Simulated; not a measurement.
# AlSiH2 (quartet): correlated methods under varied settings at distance Si1–Al2 = 2.137 Å

What do other methods and options give for AlSiH2 (quartet) at this geometry, and how long do they take?

The runs use an electronic-structure code, Gaussian basis; the settings change from run to run.

36 further runs of the same task are left out: 14 for a known fault of the program, 14 that didn't finish, 8 set aside as unsound or not needed.

### Step 1. What is computed

The geometry derives from a PBE0/def2-TZVP stationary point (not a proven minimum). One bond is set to the value named and the two fragments are kept rigid.

4 atoms, charge 0, spin multiplicity 4.

Atoms are counted from 1 here; the program's logs count them from 0.

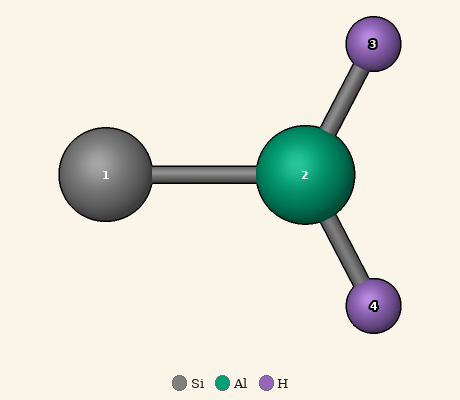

The geometry (silicon grey, aluminium teal, hydrogen purple); atoms are numbered from 1 in the order of the file.

### Step 2. CCSD(T) on ROHF/6-31G*

The input, in.yaml:

```yaml
crystal:
  periodic: [false, false, false]
  atoms:
    - {symbol: Si, position_ang: [0.000000, 0.000000, 1.111302]}
    - {symbol: Al, position_ang: [0.000000, 0.000000, -1.025698]}
    - {symbol: H, position_ang: [0.000000, 1.405470, -1.754348]}
    - {symbol: H, position_ang: [0.000000, -1.405470, -1.754348]}
basis:
  gaussian: {orbitals: "6-31G*"}
magnetization: {spin_polarized: false, initial_magnetization: 3}
correlation: {method: ccsd_t, electrons: outside_noble_gas}
output: {forces: true}
```

On the command line:

```console
> dft run in.yaml --threads 1 --pin off --events-out ev --progress --plain --max-ram 2393MiB
```

What it wrote:

```text
Functional definition: HF
  name "HF"
  cite "Fock, Z. Phys. 61, 126 (1930) doi:10.1007/BF01340294"
  parent pbe
  exchange = exact_x
  correlation = 0
394 factors; integrals over basis functions are off by at most 1.2e-3 eV
mean field evaluation 1: about -14472.0288 eV, gradient 8.1e0 eV
mean field evaluation 2: about -14472.0518 eV, gradient 8.2e0 eV
mean field evaluation 4: about -14473.1009 eV, gradient 1.1e0 eV
mean field evaluation 8: about -14473.1511 eV, gradient 3.0e-1 eV
mean field evaluation 16: about -14472.0287 eV, gradient 8.1e0 eV
mean field evaluation 32: about -14469.4624 eV, gradient 1.5e-2 eV
mean field -14473.15599692 eV, -531.8786726294 hartree, gradient 2.3e-6 eV, S^2 3.750000; 0 other end points of the search recorded, 0 dependent functions left out
mean field evaluation 64: about -14473.1742 eV, gradient 1.9e-4 eV
10 core orbitals not correlated: weight in the atoms' cores, before any rotation towards them, 1.000 or more for the frozen orbitals, at most 0.000 for the correlated occupied ones
reference -14473.15599692 eV, -531.8786726294 hartree; 6, 3 occupied and 26, 29 virtual orbitals, 394 factors
second order -2.59076489 eV of doubles, -0.01193184 eV of singles
cycle   1  -3.13819329 eV  change   -5.4e-1 eV  update   6.8e-2
cycle   2  -3.37005503 eV  change   -2.3e-1 eV  update   3.3e-2
cycle   3  -3.39876289 eV  change   -2.9e-2 eV  update   1.5e-2
cycle   4  -3.40275612 eV  change   -4.0e-3 eV  update   5.6e-3
cycle   5  -3.40404707 eV  change   -1.3e-3 eV  update   2.0e-3
cycle   6  -3.40372430 eV  change    3.2e-4 eV  update   5.0e-4
cycle   7  -3.40394542 eV  change   -2.2e-4 eV  update   1.6e-4
cycle   8  -3.40397528 eV  change   -3.0e-5 eV  update   6.5e-5
cycle   9  -3.40393427 eV  change    4.1e-5 eV  update   2.2e-5
cycle  10  -3.40393911 eV  change   -4.8e-6 eV  update   7.0e-6
cycle  11  -3.40393846 eV  change    6.5e-7 eV  update   2.4e-6
cycle  12  -3.40393906 eV  change   -5.9e-7 eV  update   7.8e-7
perturbative correction -0.09798952 eV, -0.0036010483 hartree
the calculation of the forces begins
Total energy: -14476.65792549 eV, -532.0073661307 hartree
Atom 0 at     0.000000     0.000000     1.111302 Å, force    -0.000000     0.000000     3.830907 eV/Å
Atom 1 at     0.000000     0.000000    -1.025698 Å, force     0.000000    -0.000000    -3.418460 eV/Å
Atom 2 at     0.000000     1.405470    -1.754348 Å, force    -0.000000     0.159032    -0.206224 eV/Å
Atom 3 at     0.000000    -1.405470    -1.754348 Å, force    -0.000000    -0.159032    -0.206224 eV/Å
Dipole moment:    -0.000000    -0.000000    -0.000683 e Å
```

Wall time 1.2 s (1 thread of Intel Xeon 6975P-C, shared host).

From the report: correlation -3.5019 eV; T1 0.029; largest double amplitude 0.05.

### Step 3. CCSD(T)/6-31G

in.yaml: that of step 2 with these lines changed.

```diff
@@ -8,5 +8,7 @@
 basis:
-  gaussian: {orbitals: "6-31G*"}
-magnetization: {spin_polarized: false, initial_magnetization: 3}
-correlation: {method: ccsd_t, electrons: outside_noble_gas}
+  gaussian: {orbitals: 6-31G}
+magnetization: {spin_polarized: true, initial_magnetization: 3}
+hamiltonian: {xc: {name: B3LYP}}
+correlation: {method: ccsd_t, electrons: valence}
+scf: {lower_state_search: light}
 output: {forces: true}
```

The command is unchanged.

What it wrote:

```text
Functional definition: B3LYP
  name "B3LYP"
  cite "Stephens, Devlin, Chabalowski & Frisch, J. Phys. Chem. 98, 11623 (1994) doi:10.1021/j100096a001"
  cite "Becke, Phys. Rev. A 38, 3098 (1988) doi:10.1103/PhysRevA.38.3098"
  cite "Lee, Yang & Parr, Phys. Rev. B 37, 785 (1988) doi:10.1103/PhysRevB.37.785"
  cite "Vosko, Wilk & Nusair, Can. J. Phys. 58, 1200 (1980) doi:10.1139/p80-159"
  parameter a0 = 0.2
  parameter ax = 0.72
  parameter ac = 0.81
  exchange = (1 - a0 - ax)*slater_x + ax*b88_x + a0*exact_x
  correlation = (1 - ac)*vwn_rpa_c + ac*lyp_c
342 factors; integrals over basis functions are off by at most 1.5e-4 eV
mean field evaluation 1: about -14502.1751 eV, gradient 5.7e0 eV
mean field evaluation 2: about -14502.2189 eV, gradient 5.6e0 eV
mean field evaluation 4: about -14502.5358 eV, gradient 5.5e-1 eV
mean field evaluation 8: about -14502.5410 eV, gradient 1.8e-2 eV
mean field evaluation 16: about -14502.5410 eV, gradient 8.8e-7 eV
mean field -14502.54103575 eV, -532.9585528885 hartree, gradient 8.9e-7 eV, S^2 3.750834; 0 other end points of the search recorded, 0 dependent functions left out
10 core orbitals not correlated: weight in the atoms' cores, before any rotation towards them, 1.000 or more for the frozen orbitals, at most 0.000 for the correlated occupied ones
reference -14471.82121048 eV, -531.8296201325 hartree; 6, 3 occupied and 14, 17 virtual orbitals, 342 factors
second order -1.59295595 eV of doubles, -0.17031680 eV of singles
cycle   1  -2.12057027 eV  change   -3.6e-1 eV  update   5.8e-2
cycle   2  -2.28923996 eV  change   -1.7e-1 eV  update   2.3e-2
cycle   3  -2.29582910 eV  change   -6.6e-3 eV  update   5.2e-3
cycle   4  -2.29698119 eV  change   -1.2e-3 eV  update   2.0e-3
cycle   5  -2.29673602 eV  change    2.5e-4 eV  update   8.5e-4
cycle   6  -2.29650168 eV  change    2.3e-4 eV  update   2.7e-4
cycle   7  -2.29651194 eV  change   -1.0e-5 eV  update   9.7e-5
cycle   8  -2.29653071 eV  change   -1.9e-5 eV  update   3.5e-5
cycle   9  -2.29652143 eV  change    9.3e-6 eV  update   1.1e-5
cycle  10  -2.29652327 eV  change   -1.8e-6 eV  update   3.3e-6
cycle  11  -2.29652327 eV  change    1.9e-9 eV  update   1.2e-6
perturbative correction -0.04100719 eV, -0.0015069864 hartree
the calculation of the forces begins
Total energy: -14474.15874095 eV, -531.9155227926 hartree
Atom 0 at     0.000000     0.000000     1.111302 Å, force     0.000000    -0.000000     4.660892 eV/Å
Atom 1 at     0.000000     0.000000    -1.025698 Å, force    -0.000000     0.000000    -3.928776 eV/Å
Atom 2 at     0.000000     1.405470    -1.754348 Å, force     0.000000     0.423043    -0.366058 eV/Å
Atom 3 at     0.000000    -1.405470    -1.754348 Å, force     0.000000    -0.423043    -0.366058 eV/Å
Dipole moment:     0.000000    -0.000000     0.017929 e Å
```

It took 1.4 s on 1 thread of Intel Xeon 6975P-C, shared host.

From the report: ⟨S²⟩ of the determinant 3.751 (pure quartet: 3.75); correlation -2.3375 eV; T1 0.031; largest double amplitude 0.06. The orbitals are Kohn-Sham ones, so correlation energy and T1 don't compare with those on Hartree-Fock orbitals.

### Step 4. CASSCF(5,4)/6-31G

The input, in.yaml:

```yaml
crystal:
  periodic: [false, false, false]
  atoms:
    - {symbol: Si, position_ang: [0.000000, 0.000000, 1.111302]}
    - {symbol: Al, position_ang: [0.000000, 0.000000, -1.025698]}
    - {symbol: H, position_ang: [0.000000, 1.405470, -1.754348]}
    - {symbol: H, position_ang: [0.000000, -1.405470, -1.754348]}
basis:
  gaussian: {orbitals: 6-31G, fitting: {mean_field: def2-universal-jkfit}}
magnetization: {spin_polarized: false, initial_magnetization: 3}
correlation: {active_space: {window: {electrons: 5, orbitals: 4}}}
output: {forces: true}
```

Same command.

What it wrote:

```text
Functional definition: HF
  name "HF"
  cite "Fock, Z. Phys. 61, 126 (1930) doi:10.1007/BF01340294"
  parent pbe
  exchange = exact_x
  correlation = 0
292 factors; integrals over basis functions are off by at most 9.6e-2 eV
mean field evaluation 1: about -14471.0851 eV, gradient 7.5e0 eV
mean field evaluation 2: about -14471.9820 eV, gradient 2.7e0 eV
mean field evaluation 4: about -14472.2024 eV, gradient 5.5e-1 eV
mean field -14472.21349993 eV, -531.8440365036 hartree, gradient 2.3e-6 eV, S^2 3.750000; 0 other end points of the search recorded, 0 dependent functions left out
reference -14472.21349993 eV, -531.8440365036 hartree; 16, 13 occupied and 14, 17 virtual orbitals, 292 factors
state -14472.21349993 eV, -531.8440365036 hartree
the calculation of the forces begins
Total energy: -14472.21349993 eV, -531.8440365036 hartree
Atom 0 at     0.000000     0.000000     1.111302 Å, force    -0.000000     0.000000     4.551458 eV/Å
Atom 1 at     0.000000     0.000000    -1.025698 Å, force    -0.000000    -0.000000    -4.046190 eV/Å
Atom 2 at     0.000000     1.405470    -1.754348 Å, force     0.000000     0.113277    -0.252634 eV/Å
Atom 3 at     0.000000    -1.405470    -1.754348 Å, force     0.000000    -0.113277    -0.252634 eV/Å
Dipole moment:     0.000000    -0.000000    -0.004351 e Å
```

It took 0.18 s on 1 thread of Intel Xeon 6975P-C, shared host.

From the report: 4 determinants; active occupations 2.00, 1.00, 1.00, 1.00. With so small a space the active step adds no correlation: the energy is the mean field's.

### Step 5. MP2 on UHF/6-31G

The input, in.yaml:

```yaml
crystal:
  periodic: [false, false, false]
  atoms:
    - {symbol: Si, position_ang: [0.000000, 0.000000, 1.111302]}
    - {symbol: Al, position_ang: [0.000000, 0.000000, -1.025698]}
    - {symbol: H, position_ang: [0.000000, 1.405470, -1.754348]}
    - {symbol: H, position_ang: [0.000000, -1.405470, -1.754348]}
basis:
  gaussian: {orbitals: 6-31G}
magnetization: {spin_polarized: true, initial_magnetization: 3}
hamiltonian: {pseudopotentials: {relativity: scalar}}
correlation: {method: mp2, electrons: valence}
output: {forces: true}
```

Same command.

What it wrote:

```text
Functional definition: HF
  name "HF"
  cite "Fock, Z. Phys. 61, 126 (1930) doi:10.1007/BF01340294"
  parent pbe
  exchange = exact_x
  correlation = 0
345 factors; integrals over basis functions are off by at most 1.5e-4 eV
mean field evaluation 1: about -14496.8224 eV, gradient 6.2e0 eV
mean field evaluation 2: about -14496.8294 eV, gradient 6.2e0 eV
mean field evaluation 4: about -14497.7659 eV, gradient 1.2e0 eV
mean field evaluation 8: about -14497.8502 eV, gradient 1.6e-3 eV
mean field -14497.85015910 eV, -532.7861663512 hartree, gradient 5.2e-6 eV, S^2 3.752041; 0 other end points of the search recorded, 0 dependent functions left out
10 core orbitals not correlated: weight in the atoms' cores, before any rotation towards them, 1.000 or more for the frozen orbitals, at most 0.000 for the correlated occupied ones
reference -14497.85015910 eV, -532.7861663512 hartree; 6, 3 occupied and 14, 17 virtual orbitals, 345 factors
second order -1.39588474 eV of doubles, -0.00000000 eV of singles
the calculation of the forces begins
Total energy: -14499.24604384 eV, -532.8374641692 hartree
Relativity: scalar
Atom 0 at     0.000000     0.000000     1.111302 Å, force     0.000000     0.000000     4.547631 eV/Å
Atom 1 at     0.000000     0.000000    -1.025698 Å, force    -0.000000    -0.000000    -3.952677 eV/Å
Atom 2 at     0.000000     1.405470    -1.754348 Å, force     0.000000     0.253579    -0.297477 eV/Å
Atom 3 at     0.000000    -1.405470    -1.754348 Å, force    -0.000000    -0.253579    -0.297477 eV/Å
Dipole moment:     0.000000     0.000000     0.010244 e Å
```

It took 0.33 s on 1 thread of Intel Xeon 6975P-C, shared host.

From the report: ⟨S²⟩ of the determinant 3.752 (pure quartet: 3.75).

(Part 1 of 2 ends here.)
